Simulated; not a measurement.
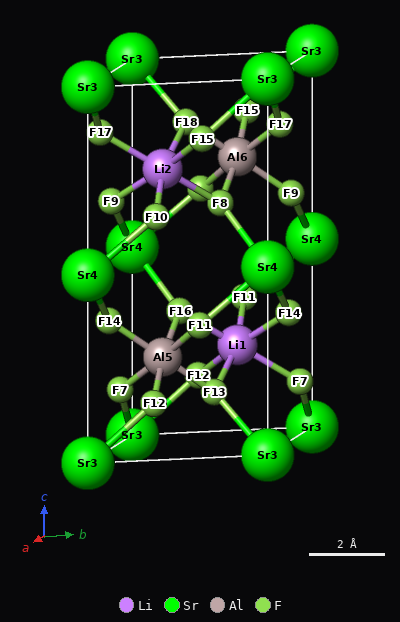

**Figure 1.** The structure as given in the input (ball-and-stick view of the cell of the calculation, seen slightly off an axis; atoms are numbered from 1 in the order of the input).

# Field-gradient calculation of SrLiAlF₆

- system: SrLiAlF₆ (18 atoms in the cell)
- method: DFT, PBE, plane waves, PAW, no spin polarisation

The structure derives from a Materials Project entry. Figures and captions count atoms from 1; the log counts them from 0 in places.

## Input file
```yaml
crystal:
  lattice:
    - [5.0403757914, 0.0, 0.0]
    - [-2.5201878957, 4.36509348, 0.0]
    - [0.0, 0.0, 10.24660224]
  atoms:
    - { symbol: Li, position: [0.3333333333, 0.6666666667, 0.25] }
    - { symbol: Li, position: [0.6666666667, 0.3333333333, 0.75] }
    - { symbol: Sr, position: [0.0, 0.0, 0.0] }
    - { symbol: Sr, position: [0.0, 0.0, 0.5] }
    - { symbol: Al, position: [0.6666666667, 0.3333333333, 0.25] }
    - { symbol: Al, position: [0.3333333333, 0.6666666667, 0.75] }
    - { symbol: F, position: [0.3860677733, 0.0279361067, 0.14895323] }
    - { symbol: F, position: [0.6139322267, 0.6418683333, 0.64895323] }
    - { symbol: F, position: [0.3581316667, 0.9720638933, 0.64895323] }
    - { symbol: F, position: [0.0279361067, 0.3860677733, 0.64895323] }
    - { symbol: F, position: [0.9720638933, 0.6139322267, 0.35104677] }
    - { symbol: F, position: [0.9720638933, 0.3581316667, 0.14895323] }
    - { symbol: F, position: [0.6418683333, 0.6139322267, 0.14895323] }
    - { symbol: F, position: [0.6418683333, 0.0279361067, 0.35104677] }
    - { symbol: F, position: [0.0279361067, 0.6418683333, 0.85104677] }
    - { symbol: F, position: [0.3860677733, 0.3581316667, 0.35104677] }
    - { symbol: F, position: [0.6139322267, 0.9720638933, 0.85104677] }
    - { symbol: F, position: [0.3581316667, 0.3860677733, 0.85104677] }
kpoints:
  mp_grid: { grid: [5, 5, 3] }
scf:
  occupations: { method: fermi_dirac, width: 0.02 }
hamiltonian:
  xc: pbe
  pseudopotentials: { kind: paw }
output:
  forces: true
  stress: true
  populations: true
  efg:
    quadrupole_moments_barn: { Li: -0.0401, Sr: 0.305, Al: 0.1466 }
    contact_densities: true
accuracy: low
```

Machine: 1 thread of Arm Neoverse V2, 24 GiB of memory available, shared host.

Launched with:
```bash
dft run input.yaml --threads 1 --pin off --max-ram 2560MiB --backend cpu --events-out ev --progress --plain --runs-dir out
```

## Log
```
Sr: output.efg is read without spin–orbit coupling, which moves field gradients at and beside such atoms by some per cent and up to a factor of two; PAW files take it under magnetization.noncollinear and magnetization.spin_orbit
Engine: dft, aarch64-unknown-linux-gnu
Pseudopotentials: kind: paw
Pseudopotential: Li, paw, valence charge 3, recommended cutoff 420 eV (normal), Li.paw
Pseudopotential: Sr, paw, valence charge 10, recommended cutoff 420 eV (normal), Sr.paw
Pseudopotential: Al, paw, valence charge 3, recommended cutoff 420 eV (normal), Al.paw
Pseudopotential: F, paw, valence charge 7, recommended cutoff 420 eV (normal), F.paw
Functional definition: PBE
  parameter kappa = 0.804
  parameter beta = 0.06672455060314922
  exchange = pbe_x(kappa = kappa, mu = beta*pi^2/3)
  correlation = pbe_c(beta = beta)
Crystal: 18 atoms, lattice volume = 225.443 Å³
Basis set: ecut = 420 eV, 4409 PW (Γ), exchange–correlation on 72×72×144 points (8 copies of the dense FFT grid, shifted against one another)
Bands: 76, of which v1, the nominal top of the filled ones, is band 58 counted from 1 (57 counted from 0)
Symmetry: 12 space group operations
Space group: P-31c (ITA 163), of the structure as read, at distance tolerance 6.1e-5 Å
k-points: 12 of 75
Non-local potential: Li, projectors of the file, l = 0: 3, l = 1: 2, l = 2: 1
Non-local potential: Sr, projectors of the file, l = 0: 3, l = 1: 2, l = 2: 2
Non-local potential: Al, projectors of the file, l = 0: 2, l = 1: 2, l = 2: 1
Non-local potential: F, projectors of the file, l = 0: 2, l = 1: 2, l = 2: 1
PAW form: soft (Blöchl's): semilocal exchange-correlation on the pseudo side does not see the compensation charge
PAW one-centre angular grid: Li, 110 points (default); XC on 64 Gauss nodes
PAW one-centre angular grid: Sr, 110 points (default); XC on 64 Gauss nodes
PAW one-centre angular grid: Al, 110 points (default); XC on 64 Gauss nodes
PAW one-centre angular grid: F, 110 points (default); XC on 64 Gauss nodes
Initial density: superposition of atomic densities (neutral atoms: chi_scale 0, normalization atom), corrected by the library's trained network
Initial wavefunctions: pseudopotential atomic-orbital guess
Functional: x = pbe(κ = 0.804, μ = 0.2195149727645171), c = pbe(β = 0.06672455060314922)
SCF iter   1: F=—  HF=-18304.134504 eV  |F-HF|=—  |Δ(HF+E_count)|=         —  Δρ=1.14e-3  dr2=2.36e-3  ethr=1.77e-3  ⟨swp⟩=8.1  Hψ=4657  notcnv=0  defer=39
preconditioner: auto → Resta (q_TF=auto, 2.442 Å⁻¹)  ε∞=3.0  [insulator: Δε(μ)=7.631 eV  Ē_g=18.250 eV  σ=0.020 eV  W_gap=1.00  n_scr=48 (ndim 8)  ℏωp=25.7 eV  f_vac=0.119  D(μ)=0.00/eV (n_scr^D=0)  ε∞_Penn≈3.0]
SCF iter   2: F=—  HF=-18304.144480 eV  |F-HF|=—  |Δ(HF+E_count)|=   9.98e-3  Δρ=1.02e-3  dr2=1.73e-3  ethr=2.03e-6  ⟨swp⟩=3.2  Hψ=2298  notcnv=0  defer=121
SCF iter   3: F=—  HF=-18304.144259 eV  |F-HF|=—  |Δ(HF+E_count)|=   2.21e-4  Δρ=5.12e-4  dr2=5.34e-4  ethr=1.49e-6  ⟨swp⟩=2.8  Hψ=1456  notcnv=0  defer=121
SCF iter   4: F=—  HF=-18304.144554 eV  |F-HF|=—  |Δ(HF+E_count)|=   2.95e-4  Δρ=1.29e-4  dr2=4.14e-5  ethr=4.60e-7  ⟨swp⟩=2.0  Hψ=1364  notcnv=0  defer=121
SCF iter   5: F=—  HF=-18304.144700 eV  |F-HF|=—  |Δ(HF+E_count)|=   1.46e-4  Δρ=3.15e-5  dr2=1.94e-6  ethr=3.57e-8  ⟨swp⟩=2.0  Hψ=1295  notcnv=0  defer=121
SCF iter   6: F=—  HF=-18304.144700 eV  |F-HF|=—  |Δ(HF+E_count)|=   6.05e-7  Δρ=9.94e-6  dr2=2.89e-7  ethr=1.67e-9  ⟨swp⟩=2.9  Hψ=1689  notcnv=0  defer=121
SCF iter   7: F=-18304.144700 eV  HF=-18304.144700 eV  |F-HF|=6.93e-8  |Δ(HF+E_count)|=   3.09e-8  Δρ=4.92e-6  dr2=7.96e-8  ethr=8.62e-11  ⟨swp⟩=12.3  Hψ=4551  notcnv=0
SCF 1 converged in 7 iterations: F = -18304.144700 eV  dr2 = 7.96e-8
  greatest PAW one-centre occupation: 1.000 electrons in one spin orbital (limit 2), on the Li atom at site 1 (counted from 0), in its partial waves of l = 0
SCF converged after 7 iterations
Free energy (F): -18304.144700 eV
Harris-Foulkes:  -18304.144700 eV  (|F-HF|=6.93e-8)
Internal energy: -18304.144700 eV  (E = F + TS)
E sigma→0 (E₀):  -18304.144700 eV
Fermi energy:    5.341289 eV
--- Per-component energies (eV) ---
  E_band       = -834.254587
  E_kinetic    = 3089.676934
  E_local      = -8976.437315  (includes V_loc(G=0)·N_el)
  E_nonlocal   = 1238.395013
  E_hartree    = 3188.893685
  E_xc         = -1416.386544
  E_vxc        = -1651.600110  (∫ρ·V_xc dr)
  E_paw        = -8776.679685  (= ΣΔE_a)
  E_vpaw       = -912.081094  (= ΣTr[D̂ρ^β])
  E_aug_tail   = 0.025133  (compensation charges beyond the density's cutoff)
  E_ewald      = -6651.631921
  E_smearing   = -0.000000  (= −TS)
  E_closure    = 0.000000  (closes the sum)
  Σ components = -18304.144700   (vs F -18304.144700, Δ=0.00e0)
--- Forces (eV/Å), atoms counted from 1 ---
  atom   1  Li    -0.00000000     0.00000000     0.00000000
  atom   2  Li    -0.00000000    -0.00000000     0.00000000
  atom   3  Sr     0.00000000     0.00000000     0.00000000
  atom   4  Sr     0.00000000     0.00000000     0.00000000
  atom   5  Al     0.00000000    -0.00000000     0.00000000
  atom   6  Al     0.00000000     0.00000000     0.00000000
  atom   7  F     -0.11062191    -0.17718488    -0.22532934
  atom   8  F      0.20875756     0.00720895    -0.22532934
  atom   9  F     -0.11062191     0.17718488    -0.22532934
  atom  10  F     -0.09813565    -0.18439383    -0.22532934
  atom  11  F      0.09813565     0.18439383     0.22532934
  atom  12  F      0.20875756    -0.00720895    -0.22532934
  atom  13  F     -0.09813565     0.18439383    -0.22532934
  atom  14  F      0.11062191    -0.17718488     0.22532934
  atom  15  F     -0.20875756     0.00720895     0.22532934
  atom  16  F     -0.20875756    -0.00720895     0.22532934
  atom  17  F      0.11062191     0.17718488     0.22532934
  atom  18  F      0.09813565    -0.18439383     0.22532934
  max |Σ_I F_I| component: 1.11e-16 eV/Å
--- Stress (GPa, compression-positive) ---
        4.715934       0.000000       0.000000
        0.000000       4.715934       0.000000
        0.000000       0.000000       4.477713
  P = ⅓ Tr σ = 4.6365 GPa (46.365 kbar)
--- PAW observables at the nuclei: V_zz in 10²¹ V/m², potentials from the cell's mean, atoms counted from 1 ---
  atom   1  Li V_zz =    +0.004620   η = 0.0000   by run symmetry: allowed   C_q = -0.0045 MHz
            electrostatic potential = -168.586051 V   contact ρ = 94.475286 e/Å³
  atom   2  Li V_zz =    +0.004620   η = 0.0000   by run symmetry: allowed   C_q = -0.0045 MHz
            electrostatic potential = -168.586051 V   contact ρ = 94.475286 e/Å³
  atom   3  Sr V_zz =    -4.228332   η = 0.0000   by run symmetry: allowed   C_q = -31.1834 MHz
            electrostatic potential = -5506.397135 V   contact ρ = 401061.513223 e/Å³
  atom   4  Sr V_zz =    -4.228332   η = 0.0000   by run symmetry: allowed   C_q = -31.1834 MHz
            electrostatic potential = -5506.397135 V   contact ρ = 401061.513223 e/Å³
  atom   5  Al V_zz =    +0.015946   η = 0.0000   by run symmetry: allowed   C_q = +0.0565 MHz
            electrostatic potential = -1225.997421 V   contact ρ = 10077.413099 e/Å³
  atom   6  Al V_zz =    +0.015946   η = 0.0000   by run symmetry: allowed   C_q = +0.0565 MHz
            electrostatic potential = -1225.997421 V   contact ρ = 10077.413099 e/Å³
  atom   7  F  V_zz =    +5.826700   η = 0.3102   by run symmetry: allowed
            electrostatic potential = -736.388108 V   contact ρ = 3126.031990 e/Å³
  atom   8  F  V_zz =    +5.826700   η = 0.3102   by run symmetry: allowed
            electrostatic potential = -736.388108 V   contact ρ = 3126.031990 e/Å³
  atom   9  F  V_zz =    +5.826700   η = 0.3102   by run symmetry: allowed
            electrostatic potential = -736.388108 V   contact ρ = 3126.031990 e/Å³
  atom  10  F  V_zz =    +5.826700   η = 0.3102   by run symmetry: allowed
            electrostatic potential = -736.388108 V   contact ρ = 3126.031990 e/Å³
  atom  11  F  V_zz =    +5.826700   η = 0.3102   by run symmetry: allowed
            electrostatic potential = -736.388108 V   contact ρ = 3126.031990 e/Å³
  atom  12  F  V_zz =    +5.826700   η = 0.3102   by run symmetry: allowed
            electrostatic potential = -736.388108 V   contact ρ = 3126.031990 e/Å³
  atom  13  F  V_zz =    +5.826700   η = 0.3102   by run symmetry: allowed
            electrostatic potential = -736.388108 V   contact ρ = 3126.031990 e/Å³
  atom  14  F  V_zz =    +5.826700   η = 0.3102   by run symmetry: allowed
            electrostatic potential = -736.388108 V   contact ρ = 3126.031990 e/Å³
  atom  15  F  V_zz =    +5.826700   η = 0.3102   by run symmetry: allowed
            electrostatic potential = -736.388108 V   contact ρ = 3126.031990 e/Å³
  atom  16  F  V_zz =    +5.826700   η = 0.3102   by run symmetry: allowed
            electrostatic potential = -736.388108 V   contact ρ = 3126.031990 e/Å³
  atom  17  F  V_zz =    +5.826700   η = 0.3102   by run symmetry: allowed
            electrostatic potential = -736.388108 V   contact ρ = 3126.031990 e/Å³
  atom  18  F  V_zz =    +5.826700   η = 0.3102   by run symmetry: allowed
            electrostatic potential = -736.388108 V   contact ρ = 3126.031990 e/Å³
--- Band table (eV; the first three rows and the last of 12) ---
  k-point 0: bands = ["-38.9959", "-38.9959", "-28.6045", "-28.6035", "-19.1614", "-19.0995", "-18.4514", "-18.3821", "-18.3766", "-18.3766", "-18.3569", "-18.3569", "-18.1195", "-18.1195", "-18.0942", "-18.0942", "-10.6339", "-10.6339", "-10.6005", "-10.6005", "-10.5760", "-10.5256", "-2.5612", "-2.3470", "-1.5320", "-1.5320", "-1.1209", "-1.1209", "-1.0780", "-1.0534", "-0.8984", "-0.8149", "-0.8149", "-0.6378", "-0.5647", "-0.5647", "0.0621", "0.0621", "0.3100", "0.3979", "0.3979", "0.4508", "0.6081", "0.6081", "0.6598", "0.8880", "1.0241", "1.0241", "1.1487", "1.1878", "1.1878", "1.1991", "1.2558", "1.2558", "1.3455", "1.3455", "1.4612", "1.4612", "9.1244", "10.5547", "11.3786", "11.6028", "11.6095", "11.6095", "11.6701", "11.6701", "12.3337", "13.9824", "13.9824", "14.0365", "14.2357", "14.2357", "15.6538", "16.1057", "16.1649", "16.2997"]
  k-point 1: bands = ["-38.9959", "-38.9959", "-28.6043", "-28.6038", "-19.1470", "-19.1162", "-18.4330", "-18.3984", "-18.3720", "-18.3720", "-18.3622", "-18.3622", "-18.1128", "-18.1128", "-18.1002", "-18.1002", "-10.6256", "-10.6256", "-10.6089", "-10.6089", "-10.5635", "-10.5383", "-2.5076", "-2.4002", "-1.4480", "-1.4480", "-1.2496", "-1.2496", "-1.0836", "-1.0702", "-0.8442", "-0.7505", "-0.7505", "-0.7225", "-0.6311", "-0.6311", "0.1512", "0.1512", "0.3049", "0.3049", "0.3679", "0.5067", "0.6786", "0.7441", "0.7441", "0.9400", "0.9400", "1.0043", "1.0061", "1.1379", "1.2046", "1.2046", "1.2375", "1.2375", "1.3739", "1.3739", "1.4305", "1.4305", "9.3900", "10.0511", "11.4380", "11.5621", "11.6251", "11.6251", "11.6554", "11.6554", "12.8670", "13.6717", "14.0411", "14.0411", "14.1672", "14.1672", "15.8042", "15.9784", "16.3327", "16.3376"]
  k-point 2: bands = ["-38.9959", "-38.9959", "-28.6037", "-28.6028", "-19.1156", "-19.0815", "-18.4205", "-18.4133", "-18.4130", "-18.4070", "-18.3892", "-18.3393", "-18.1158", "-18.1156", "-18.1105", "-18.0940", "-10.6312", "-10.6164", "-10.6054", "-10.6022", "-10.5676", "-10.5374", "-2.5046", "-2.4162", "-1.4643", "-1.3756", "-1.2649", "-1.2097", "-1.1381", "-1.1259", "-0.8049", "-0.7537", "-0.6786", "-0.5637", "-0.4614", "-0.3075", "-0.0032", "0.0749", "0.1090", "0.3292", "0.4996", "0.5896", "0.6346", "0.6965", "0.8124", "0.8361", "0.8693", "0.9647", "0.9809", "0.9856", "1.1021", "1.1110", "1.2141", "1.2435", "1.3607", "1.4264", "1.4386", "1.4533", "9.6348", "10.8351", "11.4192", "11.4620", "11.5300", "11.5558", "11.6747", "12.0749", "12.4966", "13.6578", "13.8055", "13.9024", "13.9985", "14.9144", "15.4873", "15.8201", "15.9442", "15.9988"]
  k-point 11: bands = ["-38.9958", "-38.9958", "-28.6018", "-28.6014", "-19.0212", "-19.0058", "-18.5220", "-18.5002", "-18.4498", "-18.3999", "-18.3510", "-18.3389", "-18.1624", "-18.1416", "-18.1216", "-18.0575", "-10.6256", "-10.6044", "-10.5983", "-10.5963", "-10.5638", "-10.5478", "-2.4759", "-2.4044", "-1.4148", "-1.3207", "-1.2169", "-1.2047", "-1.0576", "-1.0402", "-0.7453", "-0.6457", "-0.5218", "-0.4940", "-0.2663", "-0.2129", "-0.0976", "-0.0759", "0.1777", "0.2805", "0.4274", "0.5202", "0.5966", "0.6767", "0.6937", "0.7150", "0.8027", "0.8539", "0.8693", "0.9191", "0.9741", "1.0034", "1.3224", "1.3511", "1.3769", "1.4107", "1.4507", "1.4528", "11.1747", "11.2965", "11.5214", "11.5583", "11.6069", "11.9409", "11.9628", "12.2345", "12.8786", "12.9193", "13.1017", "13.4150", "13.4397", "14.0780", "14.4866", "14.8069", "15.0551", "15.7072"]
--- Löwdin populations: 18 sites ---
  site symbol       q [e]
     0     Li      2.1961
     1     Li      2.1961
     2     Sr      8.1500
     3     Sr      8.1500
     4     Al      1.6322
     5     Al      1.6322
     6      F      7.6138
     7      F      7.6138
     8      F      7.6138
     9      F      7.6138
    10      F      7.6138
    11      F      7.6138
    12      F      7.6138
    13      F      7.6138
    14      F      7.6138
    15      F      7.6138
    16      F      7.6138
    17      F      7.6138
  spilling = 0.005847 (of n_electrons = 116.000000)
```

## Key numbers

- outcome: converged
- space group (tolerance 0.01 Å): P-31c (163)
- electrons treated: 116
- free energy: −18304.1447 eV
- Fermi energy: 5.341 eV
- gap on the k-point mesh: 7.63 eV
- pressure: 4.64 GPa
- field gradient V_zz (10²¹ V/m²): Li 0.0046, Li 0.0046, Sr −4.23, Sr −4.23, Al 0.0159, Al 0.0159, F 5.83, F 5.83 (the first 8 of 18 sites)
- largest force (length of the vector): 0.307 eV/Å
- wall time: 18 s
- peak memory: 0.57 GiB

Settings chosen away from the usual ones: accuracy = "low". These settings are looser than, or depart from, a standard set-up, so the numbers are not reference values for this system. Warnings of the run: the field gradients leave out spin–orbit coupling. The input asks for low accuracy.
